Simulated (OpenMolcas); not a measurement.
## Multiconfigurational calculation, with input and output: Mn⁴⁺

Mn⁴⁺, among 2 point charges of −2.5 e at 1.97 Å, linear (D∞h), whose field is part of the energies. Computed at this level: state-averaged SS-CASPT2, IPEA shift 0.25, imaginary shift 0.1 hartree, closed shells 3s 3p correlated, active space 3 electrons in the shell 3d, basis ANO-RCC-VDZP, DKH2 scalar Hamiltonian, spin-orbit coupling by RASSI with atomic mean-field integrals (OpenMolcas).

### Key numbers

- outcome: converged
- energy of the lowest spin-free term: −1159.17945 hartree
- energy of the lowest spin-orbit level: −1159.18156 hartree
- CASPT2 correlation energy: −0.2311 hartree
- largest spread among components of a term: 36.4 cm⁻¹
- lowest reference weight: 0.960
- hardware: 1 thread of Arm Neoverse V2, 24 GiB of memory available, shared host
- wall time: 2.4 s

### Remarks

Caveats: point charges lack covalency, field too small at true ligand charges.

### Input file
```
&GATEWAY
Coord
1

Mn 0.0 0.0 0.0
Basis=ANO-RCC-VDZP
Group=XYZ
NoMove
AngMom=0.0 0.0 0.0
AMFI
XField
1 Angstrom 0
0.000000 0.000000 1.970000 -2.500000
&SEWARD
&RASSCF
FileOrb=start.orb
Symmetry=1
Spin=4
nActEl=3 0 0
Inactive=3 6
Ras2=5 0
CIRoot=10 10 1
SDav=10
CIMx=300
Iter=120 100
PrWF=0.3
OrbListing=Nothing
MaxOrb=0
>>> COPY $Project.JobIph JOB001
&RASSCF
FileOrb=start.orb
Symmetry=1
Spin=2
nActEl=3 0 0
Inactive=3 6
Ras2=5 0
CIRoot=40 40 1
SDav=40
CIMx=300
Iter=120 100
PrWF=0.3
OrbListing=Nothing
MaxOrb=0
>>> COPY $Project.JobIph JOB002
&RASSI
NrOfJobIphs=2 10 40
1 2 3 4 5 6 7 8 9 10
1 2 3 4 5 6 7 8 9 10 11 12 13 14 15 16 17 18 19 20 21 22 23 24 25 26 27
28 29 30 31 32 33 34 35 36 37 38 39 40
IphNames
JOB001
JOB002
EJob
SpinOrbit
DIPRint=1.0
SOCoupling=1000.0
Subsets=2
Property=9
'ANGMOM' 1 'ANGMOM' 2 'ANGMOM' 3 'MLTPL  1' 1 'MLTPL  1' 2 'MLTPL  1' 3
'AMFI' 1 'AMFI' 2 'AMFI' 3
SOProperty=3
'ANGMOM' 1 'ANGMOM' 2 'ANGMOM' 3
>>> COPY JOB001 $Project.JobIph
&CASPT2
Multistate=10 1 2 3 4 5 6 7 8 9 10
NoMult
Frozen=2 3
IPEA=0.25
Imaginary=0.1
MaxIter=60
WThr=0.0 0.3 0.05
PrWF=0.5
NoMix
>>> COPY JOB002 $Project.JobIph
&CASPT2
Multistate=40 1 2 3 4 5 6 7 8 9 10 11 12 13 14 15 16 17 18 19 20 21 22
23 24 25 26 27 28 29 30 31 32 33 34 35 36 37 38 39 40
NoMult
Frozen=2 3
IPEA=0.25
Imaginary=0.1
MaxIter=60
WThr=0.0 0.3 0.05
PrWF=0.5
NoMix
```

The file start.orb holds starting orbitals from an earlier step. A driver script formed the levels outside the program, from RASSI's spin-orbit matrix and the CASPT2 energies (for multi-state variants, the effective Hamiltonian), averaged over the components of each term or state. The log and the time are those of the CASPT2 step.

Launched with:
```bash
OMP_NUM_THREADS=1 MOLCAS_MEM=1689 MOLCAS_PROJECT=a pymolcas a.inp > a.log  # once for each step of the input, in one work folder
```

### Log (extracts)
```
--- CASPT2 ---
Orbital specifications:
      -----------------------

      Symmetry species                           1   2
                                                ag  au
      Frozen orbitals                            2   3
      Inactive orbitals                          1   3
      Active orbitals                            5   0
      Secondary orbitals                         7  13
      Deleted orbitals                           0   0
      Number of basis functions                 15  19
Type of calculation                        SS-CASPT2
      Fock operator                              state-specific
      IPEA shift                                 0.25
      Real shift                                 0.00
      Imaginary shift                            0.10
      The input orbitals will be transformed to quasi-canonical
Reference energy:       -1158.9483325712
      E2 (Non-variational):      -0.2310634324
      Shift correction:          -0.0000555456
      E2 (Variational):          -0.2311189781
      Total energy:           -1159.1794515492
      Residual norm:              0.0000002809
      Reference weight:           0.96694
      Contributions to the CASPT2 correlation energy
      Active & Virtual Only:         -0.0125648175
      One Inactive Excited:          -0.1005875569
      Two Inactive Excited:          -0.1179110581
Reference energy:       -1158.9483325712
      E2 (Non-variational):      -0.2310634302
      Shift correction:          -0.0000555456
      E2 (Variational):          -0.2311189759
      Total energy:           -1159.1794515470
      Residual norm:              0.0000002809
      Reference weight:           0.96694
      Contributions to the CASPT2 correlation energy
      Active & Virtual Only:         -0.0125648164
      One Inactive Excited:          -0.1005875557
      Two Inactive Excited:          -0.1179110581
::    CASPT2 Root  1     Total energy:  -1159.17945155
::    CASPT2 Root  2     Total energy:  -1159.17945155
::    CASPT2 Root  3     Total energy:  -1159.17492889
::    CASPT2 Root  4     Total energy:  -1159.16196320
::    CASPT2 Root  5     Total energy:  -1159.16196428
::    CASPT2 Root  6     Total energy:  -1159.14622844
::    CASPT2 Root  7     Total energy:  -1159.14622818
::    CASPT2 Root  8     Total energy:  -1159.09316616
::    CASPT2 Root  9     Total energy:  -1159.09316616
::    CASPT2 Root 10     Total energy:  -1159.03424589
--- CASPT2 ---
Orbital specifications:
      -----------------------

      Symmetry species                           1   2
                                                ag  au
      Frozen orbitals                            2   3
      Inactive orbitals                          1   3
      Active orbitals                            5   0
      Secondary orbitals                         7  13
      Deleted orbitals                           0   0
      Number of basis functions                 15  19
Type of calculation                        SS-CASPT2
      Fock operator                              state-specific
      IPEA shift                                 0.25
      Real shift                                 0.00
      Imaginary shift                            0.10
      The input orbitals will be transformed to quasi-canonical
Reference energy:       -1158.8555382079
      E2 (Non-variational):      -0.2378928044
      Shift correction:          -0.0000649799
      E2 (Variational):          -0.2379577843
      Total energy:           -1159.0934959922
      Residual norm:              0.0000003092
      Reference weight:           0.96509
      Contributions to the CASPT2 correlation energy
      Active & Virtual Only:         -0.0136600128
      One Inactive Excited:          -0.1061353373
      Two Inactive Excited:          -0.1180974542
Reference energy:       -1158.8555382079
      E2 (Non-variational):      -0.2379117008
      Shift correction:          -0.0000650877
      E2 (Variational):          -0.2379767885
      Total energy:           -1159.0935149964
      Residual norm:              0.0000003130
      Reference weight:           0.96508
      Contributions to the CASPT2 correlation energy
      Active & Virtual Only:         -0.0136620354
      One Inactive Excited:          -0.1061372473
      Two Inactive Excited:          -0.1181124181
::    CASPT2 Root  1     Total energy:  -1159.09349599
::    CASPT2 Root  2     Total energy:  -1159.09351500
::    CASPT2 Root  3     Total energy:  -1159.09212721
::    CASPT2 Root  4     Total energy:  -1159.09213685
::    CASPT2 Root  5     Total energy:  -1159.08611478
::    CASPT2 Root  6     Total energy:  -1159.08611506
::    CASPT2 Root  7     Total energy:  -1159.08571761
::    CASPT2 Root  8     Total energy:  -1159.08574209
::    CASPT2 Root  9     Total energy:  -1159.08426680
::    CASPT2 Root 10     Total energy:  -1159.08426681
::    CASPT2 Root 11     Total energy:  -1159.07680866
::    CASPT2 Root 12     Total energy:  -1159.07344803
::    CASPT2 Root 13     Total energy:  -1159.07344802
::    CASPT2 Root 14     Total energy:  -1159.07072669
::    CASPT2 Root 15     Total energy:  -1159.05526686
::    CASPT2 Root 16     Total energy:  -1159.05526647
::    CASPT2 Root 17     Total energy:  -1159.06081644
::    CASPT2 Root 18     Total energy:  -1159.05089926
::    CASPT2 Root 19     Total energy:  -1159.05090668
::    CASPT2 Root 20     Total energy:  -1159.03489198
::    CASPT2 Root 21     Total energy:  -1159.03489198
::    CASPT2 Root 22     Total energy:  -1159.02978951
::    CASPT2 Root 23     Total energy:  -1159.02848631
::    CASPT2 Root 24     Total energy:  -1159.02848632
::    CASPT2 Root 25     Total energy:  -1159.02783817
::    CASPT2 Root 26     Total energy:  -1159.02783817
::    CASPT2 Root 27     Total energy:  -1159.01847014
::    CASPT2 Root 28     Total energy:  -1159.01847997
::    CASPT2 Root 29     Total energy:  -1158.97590094
::    CASPT2 Root 30     Total energy:  -1158.97588585
```

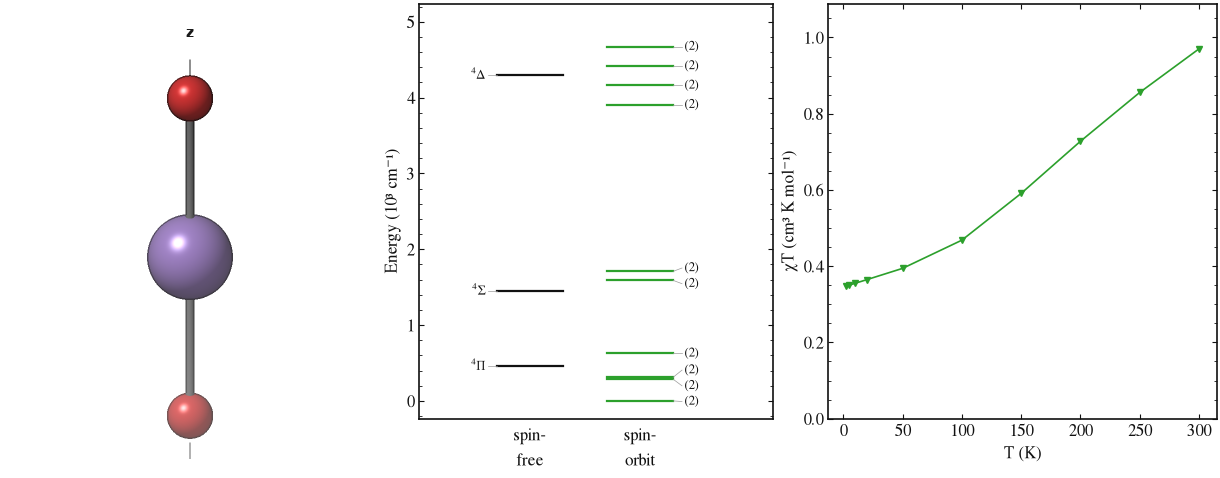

**Figure 1.** Mn⁴⁺ (3d³) among 2 point charges of −2.5 e at 1.97 Å, arranged as: linear (D∞h), with its levels and susceptibility. Labels give the representation in O, Td, D4 or D3 as the site allows (double group for half-integer spin) where it could be assigned and, in brackets, the degeneracy; spin-free states, where drawn, share the zero of the spin-orbit levels. Powder susceptibility by Van Vleck's formula. The ground level is a Kramers doublet, 100 % from states of spin multiplicity 4. Its principal g values are 1.70, 1.70 and 2.30. The next level lies at 286 cm⁻¹. The lowest spin-free state is ⁴Π, from the free-ion F term; of the same spin there follow at 993 cm⁻¹ (⁴Σ) and 3,840 cm⁻¹ (⁴Δ) above it. χT is 0.347 cm³ K mol⁻¹ at 2 K and 0.970 at 300 K, an effective moment of 2.79 μB.
